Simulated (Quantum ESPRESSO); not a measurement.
# Bilayer T-TiS2: surface electronic structure, part 4 of 9

Aim: the bands that angle-resolved photoemission would see on bilayer T-TiS2, and the vacuum level.

Quantum ESPRESSO 7.5; DFT, PBE, plane waves, ultrasoft GBRV pseudopotentials, scalar-relativistic.

So far. Step 2 (The crystal that the slab is cut from: self-consistent …): The run ends at a pressure of 0.57 GPa, with forces up to 0.13 eV/Å. Step 4 (Projected DOS and spectra): The DOS rests on a finite mesh, so a small value at the Fermi level is uncertain. At the Fermi level the DOS is 0.49 states/eV a cell, a small value.

## Step 5: Relaxing the atoms

System of this step: TiS2. The cell holds 6 atoms: 4 S and 2 Ti. Its edges and angles: a = 3.426 Å, b = 3.426 Å, c = 23.879 Å, α = 90.0°, β = 90.0°, γ = 120.0°. It derives from TiS2. How the cell was made: sheets cut from a layered crystal; 2 sheets. Regions: L1, 1 atom (1 S); L2, 1 atom (1 Ti); L3, 1 atom (1 S); rest, 3 atoms (2 S and 1 Ti). Vacuum lies along c.

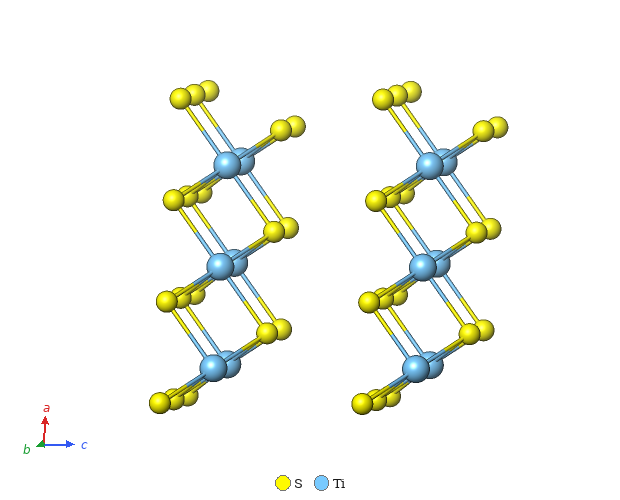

The cell of this step (sulfur yellow, titanium blue). Bonds to atoms that aren't drawn are left out. 3×2×1 cells are drawn. Some periodic images of atoms are drawn too.

The cut or typed positions aren't at rest, and spectra shift with geometry, so the relaxation comes first. A dispersion term is on, which sets the spacing of the sheets.

Contents of relax.in:

```
&control
  calculation = 'relax'
  prefix = 'pes'
  outdir = './tmp'
  pseudo_dir = './pp'
  tprnfor = .true.
  nstep = 45
  forc_conv_thr = 0.00117
/
&system
  ibrav = 0
  nat = 6
  ntyp = 2
  ecutwfc = 40.0
  ecutrho = 200.0
  occupations = 'smearing'
  nbnd = 32
  smearing = 'fd'
  degauss = 0.00367
  vdw_corr = 'dft-d3'
  dftd3_version = 4
/
&electrons
  conv_thr = 6e-09
  mixing_beta = 0.3
  electron_maxstep = 120
  mixing_mode = 'local-TF'
/
&ions
/
ATOMIC_SPECIES
S 32.0600 s_pbe_v1.4.uspp.F.UPF
Ti 47.8670 ti_pbe_v1.4.uspp.F.UPF
CELL_PARAMETERS angstrom
 3.425741693 0.000000000 0.000000000
 -1.712870846 2.966779333 0.000000000
 0.000000000 0.000000000 23.878947381
ATOMIC_POSITIONS crystal
S 0.666666667 0.333333333 0.685915804
Ti 0.333333333 0.666666667 0.627201567
S 0.000000000 0.000000000 0.568467835
S 0.666666667 0.333333333 0.431474810
Ti 0.333333333 0.666666667 0.372706794
S 0.000000000 0.000000000 0.314084196
K_POINTS automatic
12 12 1 0 0 0
```

Started as:

```
> OMP_NUM_THREADS=1 mpirun -n 8 pw.x -nk 8 -in relax.in > relax.out
```

What it wrote:

```text
[banner, memory and clock lines left out]
Program PWSCF v.7.5 starts

          URL

     Message from routine setup:
     using ibrav=0 with symmetry is DISCOURAGED, use correct ibrav instead

     G-vector sticks info

     bravais-lattice index     =            0
     lattice parameter (alat)  =       6.4737  a.u.
     unit-cell volume          =    1637.7652 (a.u.)^3
     number of atoms/cell      =            6
     number of atomic types    =            2
     number of electrons       =        48.00
     number of Kohn-Sham states=           32
     kinetic-energy cutoff     =      40.0000  Ry
     charge density cutoff     =     200.0000  Ry
     scf convergence threshold =      6.0E-09
     mixing beta               =       0.3000
     number of iterations used =            8  local-TF  mixing
     energy convergence thresh.=      1.0E-04
     force convergence thresh. =      1.2E-03
     Exchange-correlation=  SLA  PW   PBX  PBC
                           (   1   4   3   4   0   0   0)
     nstep                     =           45

     celldm(1)=   6.473714  celldm(2)=   0.000000  celldm(3)=   0.000000
     celldm(4)=   0.000000  celldm(5)=   0.000000  celldm(6)=   0.000000

     crystal axes: (cart. coord. in units of alat)
               a(1) = (   1.000000   0.000000   0.000000 )
               a(2) = (  -0.500000   0.866025   0.000000 )
               a(3) = (   0.000000   0.000000   6.970446 )

     reciprocal axes: (cart. coord. in units 2 pi/alat)
               b(1) = (  1.000000  0.577350 -0.000000 )
               b(2) = (  0.000000  1.154701  0.000000 )
               b(3) = (  0.000000 -0.000000  0.143463 )

     PseudoPot. # 1 for S  read from file:
     ./pp/s_pbe_v1.4.uspp.F.UPF
     Pseudo is Ultrasoft + core correction, Zval =  6.0
     Generated by new atomic code, or converted to UPF format
     Using radial grid of  907 points,  6 beta functions with:
                l(1) =   0
                l(2) =   0
                l(3) =   1
                l(4) =   1
                l(5) =   2
                l(6) =   2
     Q(r) pseudized with  8 coefficients,  rinner =    1.300   1.300   1.300
                                                       1.300   1.300

     PseudoPot. # 2 for Ti read from file:
     ./pp/ti_pbe_v1.4.uspp.F.UPF
     Pseudo is Ultrasoft + core correction, Zval = 12.0
     Generated by new atomic code, or converted to UPF format
     Using radial grid of  851 points,  6 beta functions with:
                l(1) =   0
                l(2) =   0
                l(3) =   1
                l(4) =   1
                l(5) =   2
                l(6) =   2
     Q(r) pseudized with  6 coefficients,  rinner =    1.000   1.000   1.000
                                                       1.000   1.000

     atomic species   valence    mass     pseudopotential
     S                 6.00    32.06000     S ( 1.00)
     Ti               12.00    47.86700     Ti( 1.00)

      6 Sym. Ops. (no inversion) found

   Cartesian axes

     site n.     atom                  positions (alat units)
         1        S      tau(   1) = (   0.5000000   0.2886751   4.7811391  )
         2        Ti     tau(   2) = (  -0.0000000   0.5773503   4.3718746  )
         3        S      tau(   3) = (   0.0000000   0.0000000   3.9624743  )
         4        S      tau(   4) = (   0.5000000   0.2886751   3.0075719  )
         5        Ti     tau(   5) = (  -0.0000000   0.5773503   2.5979326  )
         6        S      tau(   6) = (   0.0000000   0.0000000   2.1893069  )

     DFT-D3 Dispersion Correction (3-body terms):
       Reference C6 values for interpolation:

         atom   Coordination number   C6
         S          0.000           268.01
         S          0.995           261.99
         S          1.990           251.62
         Ti         0.000          2723.84
         Ti         1.830           604.00
         Ti         3.868           643.18

       Values used:

         atom   Coordination number  R0_AB[au]  C6      C8
         S          3.291            3.128    251.62  12327.25
         Ti         7.797            3.557    643.18  76289.64
         S          3.328            3.128    251.62  12327.25
         S          3.328            3.128    251.62  12327.25
         Ti         7.797            3.557    643.18  76289.64
         S          3.292            3.128    251.62  12327.25

         Molecular C6 ( Ry / a.u.^6 ) =     12928.38

     number of k points=    19  Fermi-Dirac smearing, width (Ry)=  0.0037
                       cart. coord. in units 2pi/alat
        k(    1) = (   0.0000000   0.0000000   0.0000000), wk =   0.0138889
        k(    2) = (   0.0000000   0.0962250   0.0000000), wk =   0.0833333
        k(    3) = (   0.0000000   0.1924501   0.0000000), wk =   0.0833333
        k(    4) = (   0.0000000   0.2886751   0.0000000), wk =   0.0833333
        k(    5) = (   0.0000000   0.3849002   0.0000000), wk =   0.0833333
        k(    6) = (   0.0000000   0.4811252   0.0000000), wk =   0.0833333
        k(    7) = (   0.0000000  -0.5773503   0.0000000), wk =   0.0416667
        k(    8) = (   0.0833333   0.1443376   0.0000000), wk =   0.0833333
        k(    9) = (   0.0833333   0.2405626   0.0000000), wk =   0.1666667
        k(   10) = (   0.0833333   0.3367877   0.0000000), wk =   0.1666667
        k(   11) = (   0.0833333   0.4330127   0.0000000), wk =   0.1666667
        k(   12) = (   0.0833333   0.5292377   0.0000000), wk =   0.1666667
        k(   13) = (   0.1666667   0.2886751   0.0000000), wk =   0.0833333
        k(   14) = (   0.1666667   0.3849002   0.0000000), wk =   0.1666667
        k(   15) = (   0.1666667   0.4811252   0.0000000), wk =   0.1666667
        k(   16) = (   0.1666667   0.5773503   0.0000000), wk =   0.0833333
        k(   17) = (   0.2500000   0.4330127   0.0000000), wk =   0.0833333
        k(   18) = (   0.2500000   0.5292377   0.0000000), wk =   0.1666667
        k(   19) = (   0.3333333   0.5773503   0.0000000), wk =   0.0277778

     Dense  grid:    78473 G-vectors     FFT dimensions: (  30,  30, 216)

     Smooth grid:    55855 G-vectors     FFT dimensions: (  27,  27, 192)

     Check: negative core charge=   -0.000002

     Initial potential from superposition of free atoms

     starting charge      45.9998, renormalised to      48.0000

     negative rho (up, down):  6.421E-03 0.000E+00
     Starting wfcs are   36 randomized atomic wfcs

     per-process dynamical memory:    88.3 Mb

     Self-consistent Calculation

     iteration #  1     ecut=    40.00 Ry     beta= 0.30
[...]
one-electron contribution =   -1871.95708423 Ry
     hartree contribution      =     939.34945414 Ry
     xc contribution           =     -69.76403342 Ry
     ewald contribution        =     666.90479126 Ry
     DFT-D3 Dispersion         =      -0.13304577 Ry

     convergence has been achieved in  16 iterations

[...]
Forces acting on atoms (cartesian axes, Ry/au):

[...]
atom    5 type  2   force =     0.00000000   -0.00000000    0.00050904
     atom    6 type  1   force =     0.00000000    0.00000000    0.00435327

     Total force =     0.005981     Total SCF correction =     0.000017
     Energy error            =      4.4E-05 Ry
     Gradient error          =      4.4E-03 Ry/Bohr

     number of scf cycles    =   6
     number of bfgs steps    =   5

     energy             old  =    -335.6003101745 Ry
     energy             new  =    -335.6003538710 Ry

     CASE: energy            _new < energy            _old

     new trust radius        =       0.0144915564 bohr
     new conv_thr            =            6.0E-11 Ry

ATOMIC_POSITIONS (crystal)
[...]
Ti               0.3333333330        0.6666666670        0.3735732177
S                0.0000000000        0.0000000000        0.3140524587

     XML data file
     NEW-OLD atomic charge density approx. for the potential

     Check: negative core charge=   -0.000002

[...]
per-process dynamical memory:   103.2 Mb

     Self-consistent Calculation

[...]
[... cut ...]
3.3154 -33.3153 -33.2700 -33.2700 -33.2696 -33.2696
[...]
k = 0.0000-0.5774 0.0000 (  6942 PWs)   bands (ev):

[...]
the Fermi energy is     0.6036 ev

!    total energy              =    -335.60135971 Ry
[...]
smearing contrib. (-TS)   =      -0.00045403 Ry
     internal energy E=F+TS    =    -335.60090568 Ry

     The total energy is F=E-TS. E is the sum of the following terms:
     one-electron contribution =   -1934.39102199 Ry
     hartree contribution      =     970.56450485 Ry
     xc contribution           =     -69.74398547 Ry
     ewald contribution        =     698.10464992 Ry
     DFT-D3 Dispersion         =      -0.13505298 Ry

     convergence has been achieved in  18 iterations

[...]
Forces acting on atoms (cartesian axes, Ry/au):

     atom    1 type  1   force =     0.00000000    0.00000000   -0.00893736
     atom    2 type  2   force =     0.00000000    0.00000000   -0.00146713
     atom    3 type  1   force =     0.00000000    0.00000000    0.00655946
     atom    4 type  1   force =     0.00000000    0.00000000   -0.00721847
     atom    5 type  2   force =     0.00000000   -0.00000000    0.00150919
     atom    6 type  1   force =     0.00000000    0.00000000    0.00955431

     Total force =     0.016454     Total SCF correction =     0.000029
     Energy error            =      4.1E-04 Ry
     Gradient error          =      9.6E-03 Ry/Bohr

     number of scf cycles    =  11
     number of bfgs steps    =  10

     energy             old  =    -335.6009534083 Ry
     energy             new  =    -335.6013597059 Ry

     CASE: energy            _new < energy            _old

     new trust radius        =       0.1100452561 bohr
     new conv_thr            =       0.0000000002 Ry

ATOMIC_POSITIONS (crystal)
S                0.6666666670        0.3333333330        0.6805350627
Ti               0.3333333330        0.6666666670        0.6206334478
S               -0.0000000000       -0.0000000000        0.5609286441
S                0.6666666670        0.3333333330        0.4391011344
Ti               0.3333333330        0.6666666670        0.3792965693
S                0.0000000000        0.0000000000        0.3193561477

     XML data file
     NEW-OLD atomic charge density approx. for the potential

     Check: negative core charge=   -0.000002

[...]
per-process dynamical memory:   103.2 Mb

     Self-consistent Calculation

[...]
total energy              =    -335.60189605 Ry
     estimated scf accuracy    <       0.00016064 Ry

     iteration # 10     ecut=    40.00 Ry     beta= 0.30
     Davidson diagonalization with overlap
     ethr =  1.16E-07,  avg # of iterations =  3.5

     negative rho (up, down):  5.803E-03 0.000E+00

     total energy              =    -335.60191675 Ry
     estimated scf accuracy    <       0.00002902 Ry

     iteration # 11     ecut=    40.00 Ry     beta= 0.30
     Davidson diagonalization with overlap
     ethr =  6.05E-08,  avg # of iterations =  2.2

     negative rho (up, down):  6.031E-03 0.000E+00

     total energy              =    -335.60192094 Ry
     estimated scf accuracy    <       0.00000286 Ry

     iteration # 12     ecut=    40.00 Ry     beta= 0.30
     Davidson diagonalization with overlap
     ethr =  5.96E-09,  avg # of iterations =  3.1

     negative rho (up, down):  6.078E-03 0.000E+00

     total energy              =    -335.60192112 Ry
     estimated scf accuracy    <       0.00000073 Ry

     iteration # 13     ecut=    40.00 Ry     beta= 0.30
     Davidson diagonalization with overlap
     ethr =  1.51E-09,  avg # of iterations =  2.1

     negative rho (up, down):  6.100E-03 0.000E+00

     total energy              =    -335.60192122 Ry
     estimated scf accuracy    <       0.00000005 Ry

     iteration # 14     ecut=    40.00 Ry     beta= 0.30
     Davidson diagonalization with overlap
     ethr =  1.10E-10,  avg # of iterations =  3.6

     negative rho (up, down):  6.117E-03 0.000E+00

     total energy              =    -335.60192121 Ry
     estimated scf accuracy    <       0.00000009 Ry

     iteration # 15     ecut=    40.00 Ry     beta= 0.30
     Davidson diagonalization with overlap
     ethr =  1.10E-10,  avg # of iterations =  3.1

     negative rho (up, down):  6.119E-03 0.000E+00

     total energy              =    -335.60192123 Ry
     estimated scf accuracy    <          3.8E-09 Ry

     iteration # 16     ecut=    40.00 Ry     beta= 0.30
     Davidson diagonalization with overlap
     ethr =  7.92E-12,  avg # of iterations =  3.5

     negative rho (up, down):  6.120E-03 0.000E+00

     total energy              =    -335.60192123 Ry
     estimated scf accuracy    <          5.4E-10 Ry

     iteration # 17     ecut=    40.00 Ry     beta= 0.30
     Davidson diagonalization with overlap
     ethr =  1.12E-12,  avg # of iterations =  3.8

     negative rho (up, down):  6.121E-03 0.000E+00

     End of self-consistent calculation

[...]
k = 0.0000 0.3849 0.0000 (  7003 PWs)   bands (ev):

[...]
k = 0.0000 0.4811 0.0000 (  6982 PWs)   bands (ev):

[...]
k = 0.0000-0.5774 0.0000 (  6942 PWs)   bands (ev):

[...]
k = 0.0833 0.1443 0.0000 (  7049 PWs)   bands (ev):

[...]
k = 0.0833 0.2406 0.0000 (  7028 PWs)   bands (ev):

[...]
k = 0.0833 0.3368 0.0000 (  7014 PWs)   bands (ev):

[...]
k = 0.0833 0.4330 0.0000 (  6977 PWs)   bands (ev):

   -57.0822 -57.0810 -33.3705 -33.3697 -33.2970 -33.2961 -33.2921 -33.2915
   -11.7244 -11.5938 -11.3516 -11.2606  -4.0490  -3.9457  -3.4975  -3.1957
    -2.5745  -2.1425  -2.0756  -2.0405  -1.2473  -1.1643  -1.0626  -0.7959
     0.9760   1.1044   2.0652   2.1027   2.3757   2.4667   3.6888   3.8664

          k = 0.0833 0.5292 0.0000 (  6952 PWs)   bands (ev):

   -57.0808 -57.0796 -33.3847 -33.3840 -33.3009 -33.3000 -33.2893 -33.2886
   -11.4935 -11.3996 -11.2612 -11.2113  -4.4355  -4.3889  -3.5660  -3.2538
    -2.2797  -2.1535  -2.1179  -2.0711  -1.4946  -1.2242  -1.0862  -0.9966
     0.9039   1.0404   2.0894   2.1019   2.4063   2.4429   3.8570   3.9912

          k = 0.1667 0.2887 0.0000 (  7021 PWs)   bands (ev):

   -57.0850 -57.0838 -33.3385 -33.3377 -33.2988 -33.2982 -33.
```

It took 7.5 min on 8 MPI ranks of Arm Neoverse V2, shared host; 60 min of CPU time.

The steps of the relaxation:

```tsv
step	energy less that of the first step (eV)	largest force (eV/Å)
1	0.0000	0.1234
2	-0.0010	0.1057
3	-0.0018	0.0883
4	-0.0027	0.0632
5	-0.0034	0.0730
6	-0.0040	0.1119
7	-0.0048	0.1389
8	-0.0062	0.1650
9	-0.0085	0.1908
10	-0.0122	0.2176
11	-0.0177	0.2457
12	-0.0254	0.2664
13	-0.0323	0.3094
14	-0.0377	0.2407
15	-0.0421	0.1537
16	-0.0448	0.0187
17	-0.0448	0.0108
```

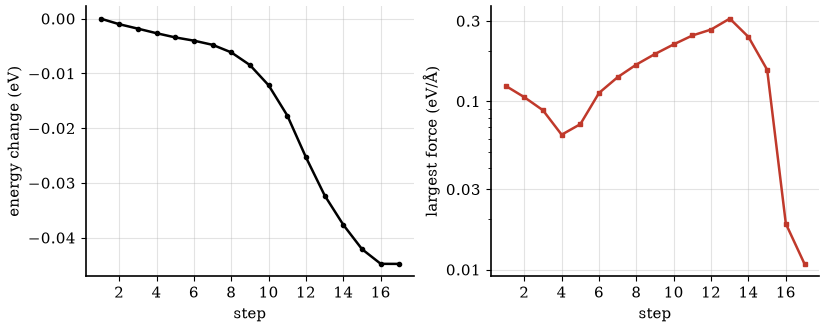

Energy and largest force along the relaxation.

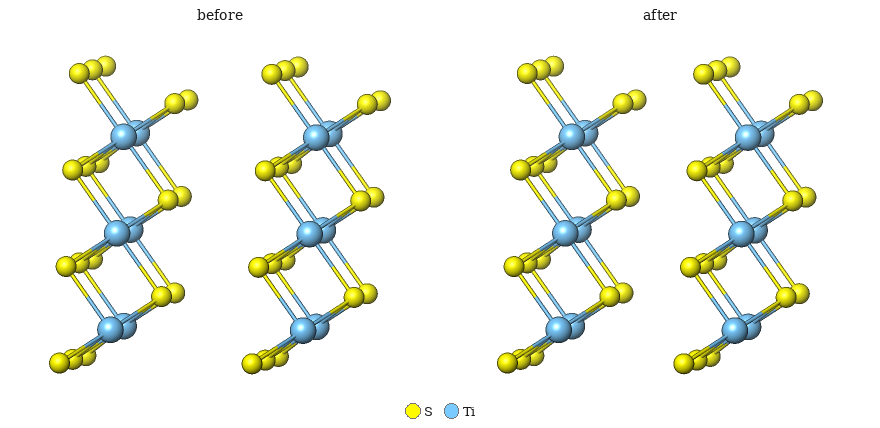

Before and after, at one scale. Bonds to atoms that aren't drawn are left out.

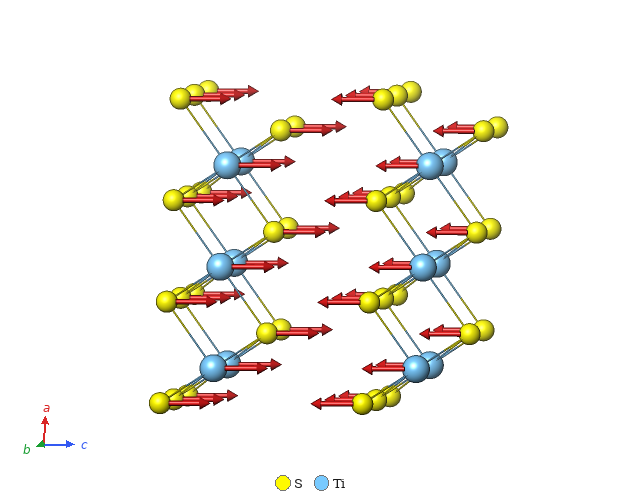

Displacements in the relaxation, exaggerated; the longest in the cell stands for 0.26 Å. Bonds to atoms that aren't drawn are left out. 3×2×1 cells are drawn. Some periodic images of atoms are drawn too.

The atoms that moved most (Å):

```tsv
atom	dx	dy	dz	length
Ti5	0.000	0.000	0.260	0.260
Ti2	0.000	0.000	-0.259	0.259
S4	0.000	0.000	0.259	0.259
S3	0.000	0.000	-0.259	0.259
S1	0.000	0.000	-0.252	0.252
S6	0.000	0.000	0.251	0.251
```

Final coordinates:

```xyz
6
Lattice="3.4257 0.0000 0.0000 -1.7129 2.9668 0.0000 0.0000 0.0000 23.8789" Properties=species:S:1:pos:R:3
S     1.7129    0.9889   16.1268
Ti    0.0000    1.9779   14.7175
S     0.0000    0.0000   13.3158
S     1.7129    0.9889   10.5621
Ti    0.0000    1.9779    9.1600
S     0.0000    0.0000    7.7511
```

This step gave:

```
free energy  : -4566.1162 eV
Fermi energy : 0.6057 eV
```

The relaxation ends 7.5 meV an atom lower, with a largest force of 0.011 eV/Å.

(Continued in part 5 of 9.)

[Logs are printed without paths, hosts, clocks, repeated set-up lines and the standing remarks that a program may print on its own settings, such as how far it seeks lower states.]

[Hosts, paths, dates, database ids (printed as entryN), source tags and the programs' standing remarks are cut or masked in the printed files.]

[Maps of the electrostatic potential energy from the unnamed code leave out the sawtooth potential of an applied field or a dipole correction, so their vacuum need not be flat; work functions include it.]
